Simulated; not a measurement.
Si: single-point calculation

- system: Si (I4/mmm, 8 atoms in the cell)
- method: DFT PBEsol, scalar-relativistic, plane waves, PAW, PAW set soft_1, no spin polarisation

The structure derives from a Materials Project entry. Figures and captions count atoms from 1; the log counts them from 0 in places.

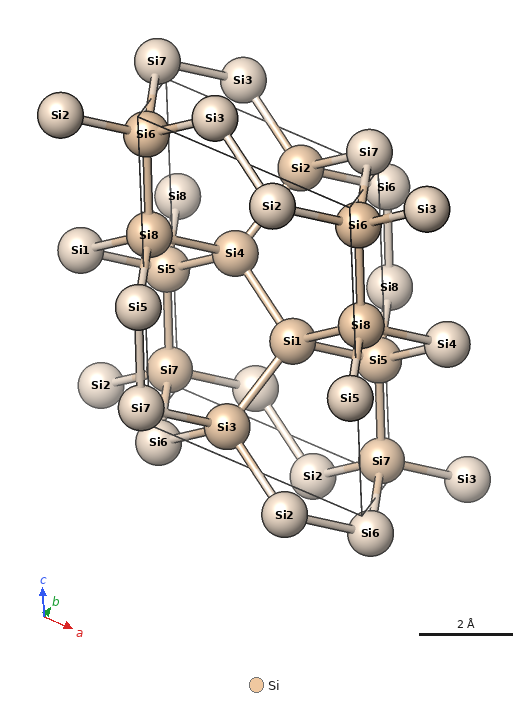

**Figure 1.** The input geometry (ball-and-stick view of the cell of the calculation, seen at an oblique angle; neighbours outside the cell are drawn fainter; atoms are numbered from 1 in the order of the input). An atom can appear more than once, as a periodic image. Near neighbours in the periodic cell (some may lie outside the picture): Si has 4 Si at 2.34 to 2.38 Å.

### The input
```yaml
crystal:
  lattice:
    - [-3.3221878745, -3.3221878745, 1.9186812122]
    - [-3.3221878745, 3.3221878745, -1.9186812122]
    - [3.3221878745, -3.3221878745, -5.7560436367]
  atoms:
    - { symbol: Si, position: [0.6425391386, 0.4106347847, 0.4106347847] }
    - { symbol: Si, position: [0.6425391386, 0.9106347847, 0.9106347847] }
    - { symbol: Si, position: [0.3574608614, 0.0893652153, 0.0893652153] }
    - { symbol: Si, position: [0.3574608614, 0.5893652153, 0.5893652153] }
    - { symbol: Si, position: [0.0, 0.768095646, 0.4106347847] }
    - { symbol: Si, position: [0.0, 0.268095646, 0.9106347847] }
    - { symbol: Si, position: [0.0, 0.731904354, 0.0893652153] }
    - { symbol: Si, position: [0.0, 0.231904354, 0.5893652153] }
basis:
  ecutwfc: 420
kpoints:
  mp_grid: { grid: [8, 8, 8] }
hamiltonian:
  xc: pbesol
  pseudopotentials: { kind: paw, paw: { folder: soft_1 } }
scf:
  occupations: { method: gaussian, width: 0.03 }
output:
  forces: true
  stress: true
  eigenvalues: true
  write_density: true
  write_potential: true
  elf: true
  volumetric_format: npy
```

Run on 2 threads of Arm Neoverse N1, 98 GiB of memory available, shared host.

Launched with:
```bash
dft run input.yaml --threads 2 --pin off --max-ram 4096MiB --backend cpu --events-out ev --progress --plain --runs-dir out
```

### Output
```
Warning: [file] the record states the generating functional pbe (its physics header spells it `PBE`), which answers neither for hamiltonian.xc's functional nor for the pbesol family's — results may be inconsistent (PPs are generated against a specific XC)
Engine: dft, aarch64-unknown-linux-gnu
Pseudopotentials: kind: paw
Pseudopotential: Si, paw, valence charge 4, recommended cutoff 420 eV (normal), [file]
Functional definition: PBEsol
  exchange = pbesol_x
  correlation = pbesol_c
Crystal: 8 atoms, lattice volume = 169.411 Å³
Basis set: ecut = 420 eV, 3301 PW (Γ), exchange–correlation on 72×72×100 points (8 copies of the dense FFT grid, shifted against one another)
Bands: 24, of which v1, the nominal top of the filled ones, is band 16 counted from 1 (15 counted from 0)
Symmetry: 8 space group operations
Space group: I4/mmm (ITA 139), of the structure as read, at distance tolerance 5.5e-5 Å
k-points: 150 of 512
Non-local potential: Si, projectors of the file, l = 0: 2, l = 1: 2, l = 2: 1
PAW form: soft (Blöchl's): semilocal exchange-correlation on the pseudo side does not see the compensation charge
PAW frozen core: Si, regenerated for the run's functional, and the local potential with it (the file was generated under x = pbe(κ = 0.804, μ = 0.2195149727645171), c = pbe(β = 0.06672455060314922))
PAW one-centre angular grid: Si, 110 points (default); XC on 64 Gauss nodes
Initial density: superposition of atomic densities (chi_scale 0.1, normalization cell)
Initial wavefunctions: pseudopotential atomic-orbital guess
Functional: x = pbesol(κ = 0.804, μ = 0.12345679012345678), c = pbesol(β = 0.046)
SCF iter   1: F=—  HF=-4972.081284 eV  |F-HF|=—  |Δ(HF+E_count)|=         —  Δρ=4.47e-2  dr2=3.34e0  ethr=3.10e-3  ⟨swp⟩=8.9  Hψ=23931  notcnv=0
preconditioner: auto → Resta (q_TF=auto, 2.067 Å⁻¹)  ε∞=5.2  [insulator: Δε(μ)=0.470 eV  Ē_g=7.872 eV  σ=0.030 eV  W_gap=1.00  n_scr=28 (ndim 8)  ℏωp=16.1 eV  f_vac=0.000  D(μ)=0.00/eV (n_scr^D=0)  ε∞_Penn≈5.2]
SCF iter   2: F=—  HF=-4971.391137 eV  |F-HF|=—  |Δ(HF+E_count)|=   6.90e-1  Δρ=2.52e-2  dr2=1.11e0  ethr=3.10e-3  ⟨swp⟩=2.0  Hψ=5256  notcnv=0  defer=165
SCF iter   3: F=—  HF=-4971.067243 eV  |F-HF|=—  |Δ(HF+E_count)|=   3.24e-1  Δρ=2.42e-3  dr2=1.18e-2  ethr=3.10e-3  ⟨swp⟩=2.8  Hψ=6081  notcnv=0  defer=165
SCF iter   4: F=—  HF=-4971.074696 eV  |F-HF|=—  |Δ(HF+E_count)|=   7.45e-3  Δρ=4.61e-4  dr2=9.26e-4  ethr=3.70e-5  ⟨swp⟩=2.1  Hψ=6196  notcnv=0  defer=397
SCF iter   5: F=—  HF=-4971.074994 eV  |F-HF|=—  |Δ(HF+E_count)|=   2.98e-4  Δρ=1.23e-4  dr2=2.64e-5  ethr=2.89e-6  ⟨swp⟩=2.5  Hψ=5396  notcnv=0  defer=397
SCF iter   6: F=—  HF=-4971.075027 eV  |F-HF|=—  |Δ(HF+E_count)|=   3.33e-5  Δρ=2.02e-5  dr2=1.10e-6  ethr=8.24e-8  ⟨swp⟩=2.0  Hψ=5666  notcnv=0  defer=397
SCF iter   7: F=-4971.075029 eV  HF=-4971.075029 eV  |F-HF|=2.72e-8  |Δ(HF+E_count)|=   1.77e-6  Δρ=3.73e-6  dr2=5.19e-8  ethr=3.13e-10  ⟨swp⟩=18.1  Hψ=32941  notcnv=0
SCF 1 converged in 7 iterations: F = -4971.075029 eV  dr2 = 5.19e-8
  greatest PAW one-centre occupation: 0.629 electrons in one spin orbital (limit 2), on the Si atom at site 7 (counted from 0), in its partial waves of l = 0
```

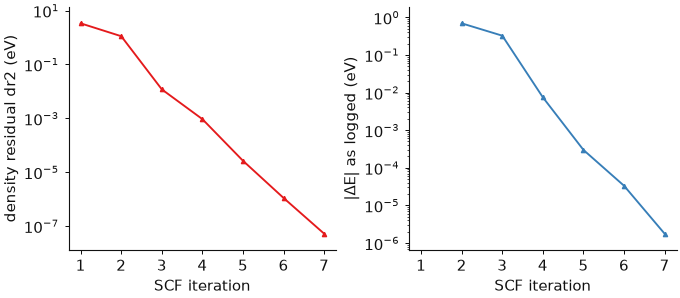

**Figure 2.** Convergence of the self-consistent field: density residual dr2 and size of the energy change against the SCF iteration. The residual falls at every step.

```
SCF converged after 7 iterations
Free energy (F): -4971.075029 eV
Harris-Foulkes:  -4971.075029 eV  (|F-HF|=2.72e-8)
Internal energy: -4971.075029 eV  (E = F + TS)
E sigma→0 (E₀):  -4971.075029 eV
Entropy (-TS):   -0.000000 eV (-0.000 meV/atom)
Fermi energy:    5.885509 eV
--- Per-component energies (eV) ---
  E_band       = 18.047486
  E_kinetic    = 323.196998
  E_local      = -252.389897  (includes V_loc(G=0)·N_el)
  E_nonlocal   = 183.340359
  E_hartree    = 78.718536
  E_xc         = -446.250566
  E_vxc        = -380.959825  (∫ρ·V_xc dr)
  E_paw        = -3981.808818  (= ΣΔE_a)
  E_vpaw       = -12.577567  (= ΣTr[D̂ρ^β])
  E_aug_tail   = 0.000301  (compensation charges beyond the density's cutoff)
  E_ewald      = -876.134427
  E_core_change = 0.252486  (= ΣΔE_core)
  E_smearing   = -0.000000  (= −TS)
  E_closure    = 0.000000  (closes the sum)
  Σ components = -4971.075029   (vs F -4971.075029, Δ=0.00e0)
--- Forces (eV/Å), atoms counted from 1 ---
  atom   1  Si     0.00033729     0.00033527    -0.00010867
  atom   2  Si     0.00033729     0.00033527    -0.00010867
  atom   3  Si    -0.00033729    -0.00033527     0.00010867
  atom   4  Si    -0.00033729    -0.00033527     0.00010867
  atom   5  Si    -0.00033729     0.00033527    -0.00010867
  atom   6  Si    -0.00033729     0.00033527    -0.00010867
  atom   7  Si     0.00033729    -0.00033527     0.00010867
  atom   8  Si     0.00033729    -0.00033527     0.00010867
  max |Σ_I F_I| component: 4.86e-17 eV/Å
--- Stress (GPa, compression-positive) ---
        0.009860       0.000000       0.000000
        0.000000       0.009842      -0.000248
        0.000000      -0.000248      -0.012531
  P = ⅓ Tr σ = 0.0024 GPa (0.024 kbar)
--- Band table (eV; the first three rows and the last of 150) ---
  k-point 0: bands = ["-6.2934", "-4.2986", "-2.4475", "-2.0343", "-1.6910", "-0.3530", "0.2045", "0.2045", "1.4053", "1.9902", "2.2570", "3.3980", "4.3161", "4.3161", "4.3677", "5.2394", "6.5573", "7.1789", "7.3523", "7.3523", "8.0648", "8.0648", "8.1175", "8.7445"]
  k-point 1: bands = ["-6.2498", "-4.4776", "-2.2244", "-2.0461", "-1.7481", "-0.2343", "0.1473", "0.2730", "1.4320", "2.0330", "2.2707", "3.4607", "4.0396", "4.0773", "4.1533", "5.1302", "6.5955", "7.0302", "7.4570", "7.4750", "8.1963", "8.2960", "8.3384", "8.4234"]
  k-point 2: bands = ["-6.1198", "-4.8542", "-2.0691", "-1.8674", "-1.7281", "-0.0168", "0.0563", "0.4463", "1.5297", "2.1338", "2.3031", "3.4144", "3.5770", "3.6393", "3.6819", "4.8801", "6.6882", "6.7630", "7.5430", "7.6071", "7.6814", "8.9384", "8.9503", "9.1211"]
  k-point 149: bands = ["-4.2986", "-4.0723", "-4.0723", "-3.3991", "-2.4475", "-1.6910", "-0.3530", "0.7206", "1.4053", "2.2570", "2.8498", "3.3980", "4.3677", "5.5941", "5.8046", "5.8046", "6.1069", "6.5573", "8.1175", "8.7445", "9.0288", "9.2328", "9.2592", "9.7888"]
```

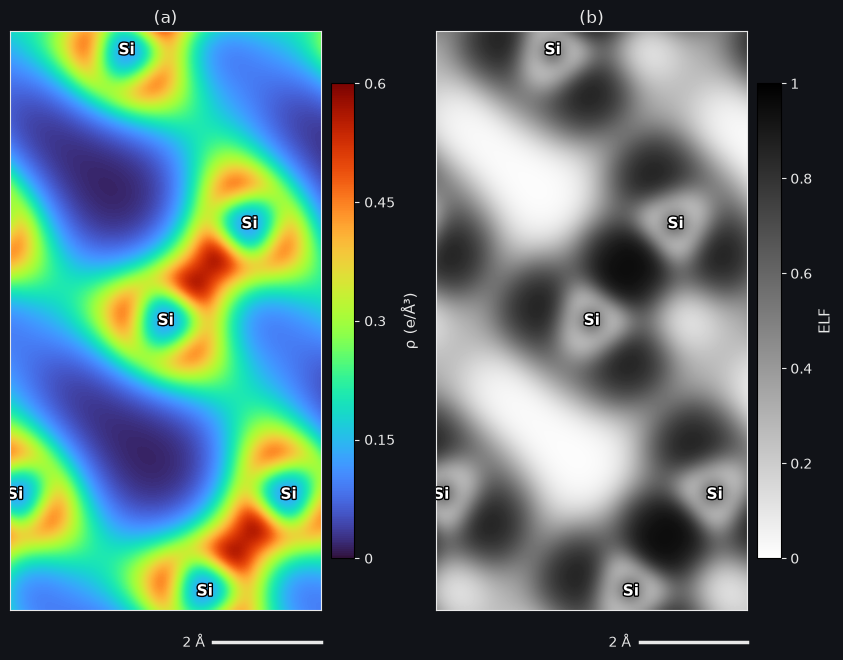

**Figure 3.** (a) valence pseudo-density; (b) electron localisation function on the (001) plane of the calculation cell. The section cuts through Si sites. Away from the nuclei the density in this plane falls to 0.02 e/Å³ at its lowest. The fields are those of the smooth PAW valence density.

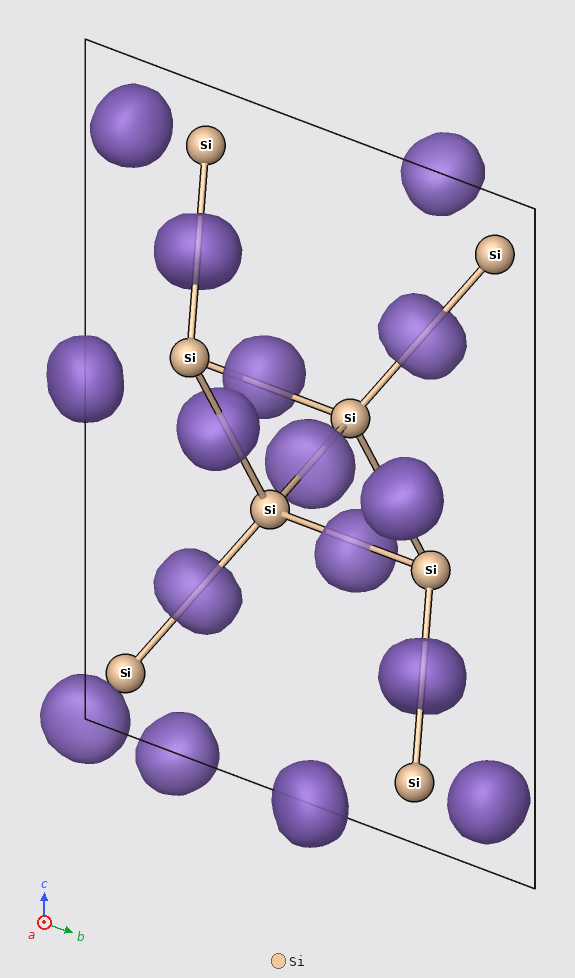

**Figure 4.** Isosurface of the electron localisation function at 0.9 (purple), seen along the a axis. Only the valence region is drawn (cores and ρ < 0.01 e/Å³ removed). Sticks mark near contacts. The outline is the calculation cell. Along the contacts the grid gives the following. Si–Si (2.34 Å): the ELF peaks at about 0.95 between the atoms (localised, shared-pair bonding).

### Results in brief

| quantity | value |
| --- | --- |
| outcome | converged |
| space group (tolerance 0.01 Å) | I4/mmm (139) |
| electrons treated | 32 |
| free energy | −4971.0750 eV |
| Fermi energy | 5.886 eV |
| gap on the k-point mesh | 0.16 eV |
| pressure | 0.00 GPa |
| largest force (length of the vector) | under 0.001 eV/Å |
| wall time | 47 s (CPU time 93 s) |
| peak memory | 0.68 GiB |

### Remarks

The program warns: the PAW datasets were made with another functional.
